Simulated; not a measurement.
# CsTlH4: what a guessed cell relaxes into

Aim: relax a trial structure of CsTlH4 and see where it ends.

Method: DFT PBE, scalar-relativistic, plane waves, PAW.

## 1. The starting structure

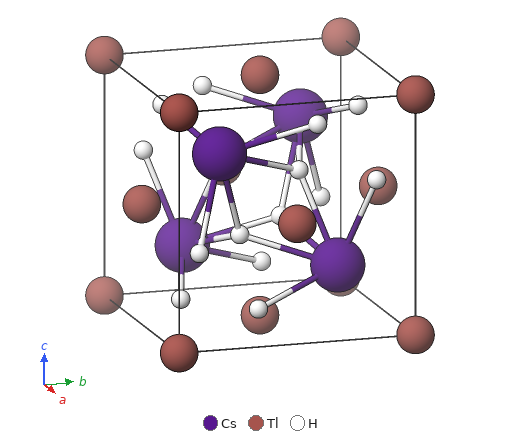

The starting structure, seen slightly off an axis (caesium purple, thallium brown, hydrogen white). Atoms on the faces are drawn again on the opposite ones. The cell drawn here is the conventional one.

Coordinates:

```xyz
6
Lattice="0.0000 3.8387 3.8387 3.8387 0.0000 3.8387 3.8387 3.8387 0.0000" Properties=species:S:1:pos:R:3 pbc="T T T"
Cs    5.7580    5.7580    5.7580
Tl    0.0000    0.0000    0.0000
H     2.8788    4.7985    4.7985
H     2.8788    2.8788    2.8788
H     4.7985    2.8788    4.7985
H     4.7985    4.7985    2.8788
```

The cell is invented: species swapped into a database cell of CeYNi4 (F-43m, No. 216), with Cs on the Ce sites, Tl on the Y sites and H on the Ni sites. Lengths come from tabulated atomic sizes and are only a guess.

## 2. Probe: one point on a coarse mesh

input.yaml reads:

```yaml
crystal:
  lattice:
    - [0.0, 3.83865514, 3.83865514]
    - [3.83865514, 0.0, 3.83865514]
    - [3.83865514, 3.83865514, 0.0]
  atoms:
    - { symbol: Cs, position: [0.75, 0.75, 0.75] }
    - { symbol: Tl, position: [0.0, 0.0, 0.0] }
    - { symbol: H, position: [0.87508503, 0.37497166, 0.37497166] }
    - { symbol: H, position: [0.37497166, 0.37497166, 0.37497166] }
    - { symbol: H, position: [0.37497166, 0.87508503, 0.37497166] }
    - { symbol: H, position: [0.37497166, 0.37497166, 0.87508503] }
basis:
  ecutwfc: 420
kpoints:
  mp_grid: { grid: [4, 4, 4] }
hamiltonian:
  xc: pbe
scf:
  occupations: { method: gaussian, width: 0.1 }
  lower_state_search: "off"
output:
  forces: true
  stress: true
  eigenvalues: true
```

Started as:

```bash
dft run input.yaml --threads 1 --pin off --max-ram 2048MiB --backend cpu --events-out ev --progress --plain --runs-dir out
```

What it wrote, shortened:

```text
Warning: RAYON_NUM_THREADS=1 ignored (pool sized by the plan → 1); use --threads N
[...]
Pseudopotentials: kind: paw
Pseudopotential: Cs, paw, valence charge 9, recommended cutoff 420 eV (normal), Cs.paw
Pseudopotential: Tl, paw, valence charge 13, recommended cutoff 420 eV (normal), Tl.paw
Pseudopotential: H, paw, valence charge 1, recommended cutoff 420 eV (normal), H.paw
Functional definition: PBE
[...]
Crystal: 6 atoms, lattice volume = 113.127 Å³
Basis set: ecut = 420 eV, 2229 PW (Γ), exchange–correlation on 80×80×80 points (8 copies of the dense FFT grid, shifted against one another)
Bands: 19, of which v1, the nominal top of the filled ones, is band 13 counted from 1 (12 counted from 0)
Symmetry: 24 space group operations
[...]
  atom   1  Cs     0.00000000     0.00000000     0.00000000
  atom   2  Tl     0.00000000    -0.00000000    -0.00000000
  atom   3  H     -0.02435568     0.02435568     0.02435568
  atom   4  H     -0.02435568    -0.02435568    -0.02435568
  atom   5  H      0.02435568    -0.02435568     0.02435568
  atom   6  H      0.02435568     0.02435568    -0.02435568
[...]
--- Stress (GPa, compression-positive) ---
       -0.332594      -0.000000       0.000000
        0.000000      -0.332594       0.000000
       -0.000000       0.000000      -0.332594
  P = ⅓ Tr σ = -0.3326 GPa (-3.326 kbar)
--- Band table (eV; the first three rows and the last of 8) ---
  k-point 0: bands = ["-17.4317", "-7.8150", "-7.8150", "-7.8150", "-7.7088", "-7.7088", "-4.2019", "-4.2019", "-4.2019", "-2.5431", "2.0223", "3.6244", "3.6244", "3.6244", "5.6818", "5.6818", "5.6818", "8.7853", "8.7853"]
[...]
```

Wall time 2.1 s (1 thread of Arm Neoverse V1, shared host); peak memory 0.32 GiB.

From the probe: pressure -0.3 GPa, largest force 0.04 eV/Å, gap on this mesh none (metal). The relaxation goes to the converged mesh at once.

[end of part 1 of 2]
